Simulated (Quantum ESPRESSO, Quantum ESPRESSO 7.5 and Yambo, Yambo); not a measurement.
# Converging GW for NH4Br (P-43m) in Yambo

What does each rung of G0W0 on NH4Br (P-43m) buy?

Program: Quantum ESPRESSO 7.5 and Yambo 5.3.0. Level of theory: PBEsol and many-body steps on it, plane waves. Results are calculated unless marked as measured.

**1. The starting structure**

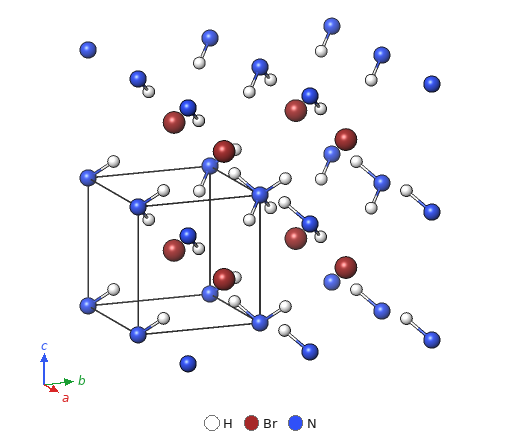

The starting structure, seen slightly off an axis (hydrogen white, bromine red, nitrogen blue). 2×2×2 cells are drawn. Bonds to atoms that aren't drawn are left out. Some periodic images of atoms are drawn too.

Coordinates:

```cif
data_structure
_symmetry_space_group_name_H-M 'P 1'
_symmetry_Int_Tables_number 1
_cell_length_a 4.0000
_cell_length_b 4.0000
_cell_length_c 4.0000
_cell_angle_alpha 90.000
_cell_angle_beta 90.000
_cell_angle_gamma 90.000
_cell_volume 64.00
loop_
_atom_site_label
_atom_site_type_symbol
_atom_site_fract_x
_atom_site_fract_y
_atom_site_fract_z
_atom_site_occupancy
H1 H 0.14800 0.14800 0.14800 1
H2 H 0.14800 0.85200 0.85200 1
H3 H 0.85200 0.85200 0.14800 1
H4 H 0.85200 0.14800 0.85200 1
Br5 Br 0.50000 0.50000 0.50000 1
N6 N 0.00000 0.00000 0.00000 1
```

The cell and positions come from the Crystallography Open Database and are kept as given unless a step says otherwise.

**2. Empty states on the mesh, 4×4×4 mesh, 274 bands**

This step: Quantum ESPRESSO 7.5; DFT, PBEsol, plane waves, norm-conserving pseudopotentials.

The sums over transitions need many empty states on a uniform mesh; this step solves for them.

File pw.in:

```
&control
  calculation = 'nscf'
  prefix = 'x'
  outdir = 'o'
  pseudo_dir = 'pseudo'
/
&system
  ibrav = 0
  nat = 6
  ntyp = 3
  ecutwfc = 72.0
  nbnd = 274
  force_symmorphic = .true.
/
&electrons
  conv_thr = 1e-9
  electron_maxstep = 80
  diago_full_acc = .true.
  diago_thr_init = 5e-6
/
ATOMIC_SPECIES
  H 1.008 H.upf
  Br 79.904 Br.upf
  N 14.007 N.upf
CELL_PARAMETERS angstrom
  4.0000000000 0.0000000000 0.0000000000
  0.0000000000 4.0000000000 0.0000000000
  0.0000000000 0.0000000000 4.0000000000
ATOMIC_POSITIONS crystal
  H 0.1480000000 0.1480000000 0.1480000000
  H 0.1480000000 0.8520000000 0.8520000000
  H 0.8520000000 0.8520000000 0.1480000000
  H 0.8520000000 0.1480000000 0.8520000000
  Br 0.5000000000 0.5000000000 0.5000000000
  N 0.0000000000 0.0000000000 0.0000000000
K_POINTS automatic
  4 4 4 0 0 0
```

Run with:

```sh
> OMP_NUM_THREADS=1 mpirun -n 4 pw.x -nk 4 -in pw.in > pw.out
```

Log:

```text
Program PWSCF v.7.5 starts

     This program is part of the open-source Quantum ESPRESSO suite
     for quantum simulation of materials; please cite
         "P. Giannozzi et al., J. Phys.:Condens. Matter 21 395502 (2009);
         "P. Giannozzi et al., J. Phys.:Condens. Matter 29 465901 (2017);
         "P. Giannozzi et al., J. Chem. Phys. 152 154105 (2020);
     in publications or presentations arising from this work. More details at

     Atomic positions and unit cell read from directory:
     o/x.save/

     Message from routine setup:
[...]
k = 0.0000 0.0000-0.5000 (  4436 PWs)   bands (ev):

[...]
54.3928  55.3697  56.3153  56.3672  56.3672  57.6653  59.0821  61.6506
     [... 23 further rows ...]
   144.7072 144.7072 144.9811 144.9811 145.1036 145.3315 145.4394 146.3737
   146.5346 146.6528

          k = 0.0000 0.2500 0.2500 (  4466 PWs)   bands (ev):

     [... further k-points ...]

     highest occupied, lowest unoccupied level (ev):     1.0790    5.1764

     XML data file, pseudopotentials, collected wavefunctions

=------------------------------------------------------------------------------=
   JOB DONE.
=------------------------------------------------------------------------------=
```

The job ended after 43 s (4 MPI ranks of Arm Neoverse V1, shared host; peak memory 0.63 GiB).

This step gave:

* gap: 4.097 eV
* k of the valence top: 0, -0.5, -0.5
* k of the conduction bottom: 0, 0, 0
* least direct gap: 4.185 eV
* k points computed: 10
* lowest point of the top converged band, above the valence top: 135.4085 eV

On this mesh the gap is 4.097 eV.

The density comes from a self-consistent run that is not shown.

**3. Conversion and set-up**

This step: Yambo 5.3.0; conversion and set-up on PBEsol, plane waves, norm-conserving pseudopotentials.

The states are converted to the many-body program's format and the q mesh is built.

Run with:

```sh
> (cd o/x.save; p2y > p2y.log; mv SAVE ../..); yambo > setup.log
```

Log:

```text
 Yambo, version 5.3.0

 [02] CORE Variables Setup
 =========================

  [02.01] Unit cells
  ==================

  Cell kind             :  CUB
  Atoms in the cell     :  H  Br  N
  number of H  atoms    :   4
  number of Br atoms    :  1
  number of N  atoms    :  1

  List of atomic masses
  Mass of H     :  1.008000
  Mass of Br    :  79.90400
  Mass of N     :  14.00700

  List of atomic coordinates    : [cc]
  H1       :  1.118718  1.118718  1.118718  order 1
  H2       :  1.118718  6.440187  6.440187  order 2
  H3       :  6.440187  6.440187  1.118718  order 3
[...]
IBZ Q-points                                      :  10
 BZ  Q-points                                      :   64

 K/Q-points units:
 rlu = crystal or reduced units; cc = cartesian coordinates; iku = interal k-units

 Q [ 1]         [rlu]:  0.000000  0.000000  0.000000
 Q [ 2]         [rlu]:  0.000000  0.000000  0.250000
 Q [ 3]         [rlu]:  0.000000  0.000000 -0.500000
[...]
Q [ 8]         [rlu]:  0.250000  0.250000 -0.500000
 Q [ 9]         [rlu]:  0.250000 -0.500000 -0.500000
 Q [10]         [rlu]: -0.500000 -0.500000 -0.500000

  [03.01] X indexes
  =================

   [03.01.01] Sigma indexes
   ========================

 [06] Game Over & Game summary
```

**4. 41 bands, 74.8 eV**

Now the one-shot GW correction: screening in the RPA, then the self-energy of the levels asked for.

This step: G0W0 on PBEsol, plane waves, norm-conserving pseudopotentials.

File gw1.in:

```
HF_and_locXC
gw0
dyson
ppa
em1d
rim_cut
RandQpts= 1000000
RandGvec= 1 RL
EXXRLvcs= 72 Ry
VXCRLvcs= 288 Ry
Chimod= "HARTREE"
% BndsRnXp
 1 | 41 |
%
NGsBlkXp= 5.5 Ry
% LongDrXp
 1 | 1 | 1 |
%
% GbndRnge
 1 | 41 |
%
DysSolver= "n"
ExtendOut
PPAPntXp= 27.21138 eV
% QPkrange
 6 | 6 | 7 | 10 |
 1 | 1 | 7 | 10 |
%
```

Run with:

```sh
> OMP_NUM_THREADS=1 mpirun -n 4 yambo -F gw1.in -J gw1 -C gw1 > gw1.log
```

Log:

```text
 Yambo, version 5.3.0

 [02] CORE Variables Setup
 =========================

  [... cell, symmetries and grids as in the set-up ...]

  [02.05] Energies & Occupations
  ==============================

  [X] === General ===
  [X] Electronic Temperature                        :  0.000000  0.000000 [eV K]
  [X] Bosonic    Temperature                        :  0.000000  0.000000 [eV K]
  [X] Finite Temperature mode                       : no
  [X] El. density                                   :  0.25000E+24 [cm-3]
  [X] Fermi Level                                   :  1.079024 [eV]

  [X] === Gaps and Widths ===
  [X] Conduction Band Min                           :  4.097338 [eV]
  [X] Valence Band Max                              :  0.000000 [eV]
  [X] Filled Bands                                  :   8
  [X] Empty Bands                                   :    9  274
  [X] Direct Gap                                    :  4.184637 [eV]
  [X] Direct Gap localized at k                     :  1
  [X] Indirect Gap                                  :  4.097338 [eV]
  [X] Indirect Gap between kpts                     :   6   1
  [X] Last valence band width                       :  1.471107 [eV]
  [X] 1st conduction band width                     :  3.655939 [eV]

 [03] Transferred momenta grid and indexing
 ==========================================

 IBZ Q-points                                      :  10
 BZ  Q-points                                      :   64

 K/Q-points units:
 rlu = crystal or reduced units; cc = cartesian coordinates; iku = interal k-units

 Q [ 1]         [rlu]:  0.000000  0.000000  0.000000
 Q [ 2]         [rlu]:  0.000000  0.000000  0.250000
 Q [ 3]         [rlu]:  0.000000  0.000000 -0.500000
 Q [ 4]         [rlu]:  0.000000  0.250000  0.250000
 Q [ 5]         [rlu]:  0.000000  0.250000 -0.500000
 Q [ 6]         [rlu]:  0.000000 -0.500000 -0.500000
 Q [ 7]         [rlu]:  0.250000  0.250000  0.250000
 Q [ 8]         [rlu]:  0.250000  0.250000 -0.500000
 Q [ 9]         [rlu]:  0.250000 -0.500000 -0.500000
 Q [10]         [rlu]: -0.500000 -0.500000 -0.500000

 [04] Coloumb potential Random Integration (RIM)
 ===============================================

  [04.01] RIM initialization
  ==========================

  * Diagonal components only detected *

  8 x (sBL volume)        :  0.071792 [a.u.]
  sBZ random points       :  1000000
  Points outside the sBZ  :   7992674
  RL volume               :  0.574332 [a.u.]
  Integrated volume       :  0.574858 [a.u.]

  [04.02] RIM integrals
  =====================

  Gamma point sphere radius             :  0.075389 [a.u.]
  Points outside the sphere             :   799758
  [Int_sBZ(q=0) 1/q^2]*(Vol_sBZ)^(-1/3) =:  7.677921
                                 should be <:  7.795600

  Summary of Coulomb integrals for non-metallic bands |Q|[au] RIM/Bare

  Q [1] 0.100000E-4 0.984904 * Q [2] 0.207807 1.050352
  Q [4] 0.293884 1.049366 * Q [7] 0.359933 1.034451
  Q [3] 0.415615 1.019613 * Q [5] 0.464671 1.017741
  Q [8] 0.509022 1.015471 * Q [6] 0.587768 1.012059
  Q [9] 0.623422 1.010860 * Q [10] 0.719866 1.008585

 [WARNING] [Xp] User bands 1-41 break level degeneracy

 [05] Dipoles
 ============

  [05.01] Setup: observables and procedures
  =========================================

 [06] Dynamic Dielectric Matrix (PPA)
 ====================================

 [WR./gw1//ndb.pp]---------------------------------------------------------------
  Brillouin Zone Q/K grids (IBZ/BZ)                :   10   64   10   64
  RL vectors                                       :   5575 [WF]
  Coulomb cutoff potential                         : none
  Electronic Temperature                           :  0.000000 [K]
  Bosonic    Temperature                           :  0.000000 [K]
  PPA    diel. fun.  energies                      : Perdew, Burke & Ernzerhof SOL(X)+Perdew, Burke & Ernzerhof SOL(C)
  wavefunctions                                    : Perdew, Burke & Ernzerhof SOL(X)+Perdew, Burke & Ernzerhof SOL(C)
  Global Gauge                                     : length
  X matrix size                                    :  123
  X band range                                     :    1   41
  X e/h energy range                               : -1.000000 -1.000000 [eV]
  X Time ordering                                  : R
  X Hxc Kernel                                     : HARTREE
  X Drude frequency                                :  0.000000  0.000000
  X poles                                          :  100.0000 [o/o]
  RL vectors in the sum                            :   5575
  [r,Vnl] included                                 : yes
  Field direction                                  :  0.577350E-5  0.577350E-5  0.577350E-5
  BZ energy Double Grid                            : no
  BZ energy DbGd points                            : 0
  BZ Q point size factor                           : -1.000000
  X Optical Averaged directions                    : none

 [07] Local Exchange-Correlation + Non-Local Fock
 ================================================

 [VXC] Plane waves :   35585
 [EXS] Plane waves :   4553

 QP @ state[ 1 ] K range:  1  1
 QP @ state[ 1 ] b range:   7  10
 QP @ state[ 2 ] K range:   6   6
 QP @ state[ 2 ] b range:   7  10

 [xc] Functional : Perdew, Burke & Ernzerhof SOL(X)+Perdew, Burke & Ernzerhof SOL(C)
 [xc] LIBXC used to calculate xc functional
  PP Number of Atomic Species                      :  3
  NLCC RL compoments                               :   35585
  PP Number of Atomic Species                      :  3
  NLCC RL compoments                               :   35585

 [xc] E_xc :  -6.509624 [Ha]
      E_xc :  -13.01925 [Ry]

  Local XC kind (lXC) : Perdew, Burke & Ernzerhof SOL(X)+Perdew, Burke & Ernzerhof SOL(C)
  Non-Local XC kind (nlXC) : Hartree-Fock

  Corrections @ K [1] :  [eV]
 <7|nlXC|7> = -16.66521 -0.68265E-17 <7|lXC|7> = -12.99873 -0.14161E-15
 <8|nlXC|8> = -16.66524 -0.71901E-18 <8|lXC|8> = -12.99873 -0.94408E-16
 <9|nlXC|9> = -5.012816  0.17463E-18 <9|lXC|9> = -9.265698  0.000000
 <10|nlXC|10> = -2.999236 -0.86873E-18 <10|lXC|10> = -7.167320 -0.18882E-15

  Corrections @ K [6] :  [eV]
 <7|nlXC|7> = -16.53413  0.65650E-17 <7|lXC|7> = -12.54733  0.18882E-15
 <8|nlXC|8> = -16.53186 -0.24155E-17 <8|lXC|8> = -12.86961  0.14161E-15
 <9|nlXC|9> = -4.391800 -0.10706E-18 <9|lXC|9> = -8.740475  0.94408E-16
 <10|nlXC|10> = -4.300161  0.32767E-17 <10|lXC|10> = -8.981473 -0.47204E-16

 [08] Dyson equation: Newton solver
 ==================================

  [08.01] G0W0 (W PPA)
  ====================

  [  GW  ] Bands range     :    1   41
  [GW/PPA] G damping       :  0.100000 [eV]

  QP @ state[ 1 ] K range:  1  1
  QP @ state[ 1 ] b range:   7  10
  QP @ state[ 2 ] K range:   6   6
  QP @ state[ 2 ] b range:   7  10

   Sc/G bands                                       :    1   41
   Sc/G damping                                     :  0.100000 ev
   Sc bands terminator                              : no
   Sx RL components                                 :   4553

   QP @ state[ 1 ] K range                          :  1  1
   QP @ state[ 1 ] b range                          :   7  10
   QP @ state[ 2 ] K range                          :   6   6
   QP @ state[ 2 ] b range                          :   7  10
   GF energies kind                                 : Perdew, Burke & Ernzerhof SOL(X)+Perdew, Burke & Ernzerhof SOL(C)
   GF WF`s kind                                     : Perdew, Burke & Ernzerhof SOL(X)+Perdew, Burke & Ernzerhof SOL(C)
   Xs energies kind                                 : Perdew, Burke & Ernzerhof SOL(X)+Perdew, Burke & Ernzerhof SOL(C)
   Xs WF`s kind                                     : Perdew, Burke & Ernzerhof SOL(X)+Perdew, Burke & Ernzerhof SOL(C)

 [11] Game Over & Game summary
```

This step gave:

| Property | Result |
| --- | --- |
| G0W0 gap on the points computed | 6.322 eV |
| starting gap on the mesh | 4.097 eV |
| k of the valence top | 0, -0.5, -0.5 |
| k of the conduction bottom | 0, 0, 0 |
| least direct G0W0 gap on the computed points | 6.394 eV |
| Z at the valence top | 0.8247 |
| Z at the conduction bottom | 0.8569 |

The gap on the mesh goes from 4.10 eV to 6.32 eV, a correction of +2.22 eV.

[end of part 1 of 2]

[Paths, hosts, dates, memory and timing lines, banners, echoed tables and standing remarks are left out of the program output.]

[Logs are printed without paths, hosts, clocks, repeated set-up lines and the standing remarks that a program may print on its own settings, such as how far it seeks lower states.]

[Runs of the session that timed out or met a known fault of the program may be left out.]

[Hosts, paths, dates, database ids (printed as entryN), source tags and the programs' standing remarks are cut or masked in the printed files.]
